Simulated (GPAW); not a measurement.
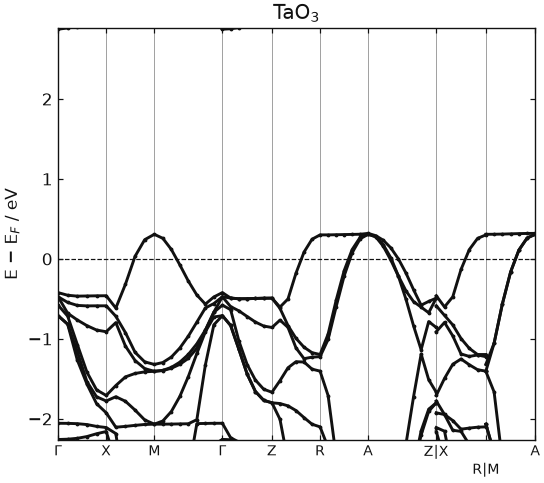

Band structure. Energies are counted from the Fermi level.

System: TaO₃, space group P4/mmm (No. 123), 4 atoms in the cell.

```cif
data_structure
_symmetry_space_group_name_H-M 'P4/mmm'
_symmetry_Int_Tables_number 123
_cell_length_a 3.9999
_cell_length_b 3.9999
_cell_length_c 3.8823
_cell_angle_alpha 90.000
_cell_angle_beta 90.000
_cell_angle_gamma 90.000
_cell_volume 62.12
loop_
_atom_site_label
_atom_site_type_symbol
_atom_site_symmetry_multiplicity
_atom_site_Wyckoff_symbol
_atom_site_fract_x
_atom_site_fract_y
_atom_site_fract_z
_atom_site_occupancy
Ta1 Ta 1 d 0.50000 0.50000 0.50000 1
O1 O 2 e 0.50000 0.00000 0.50000 1
O2 O 1 c 0.50000 0.50000 0.00000 1
```

Method: PBEsol, PAW data sets generated in the run's folder for this functional, no spin polarisation, no spin-orbit coupling, 6×6×6 k mesh, 800 eV cutoff, Fermi-Dirac smearing of 0.05 eV (GPAW 26.7.0).

Q: Does this material conduct, going by its bands?

A: A metal: 3 bands cross the Fermi level along this path.

Q: Which levels at M lie nearest to the Fermi level?

A: At M the nearest levels lie 1.32 eV below and 0.31 eV above the Fermi level.

An odd number of electrons without spin polarisation forces a metal. Spin-orbit coupling is left out, which matters for Ta. The cell is under a strain of +1 % (tetragonal). The cell is at −5 GPa in this functional. The cell comes from a database of computed structures, and whether it is the stable form of this composition wasn't checked. Bands are joined in order of energy, so crossings between the computed points show as kinks or gaps.

Timing: the PBEsol band structure behind this (4 atoms in its input) took 1.8 min on one thread of Arm Neoverse V2. The host was shared with other jobs, which can slow a run.
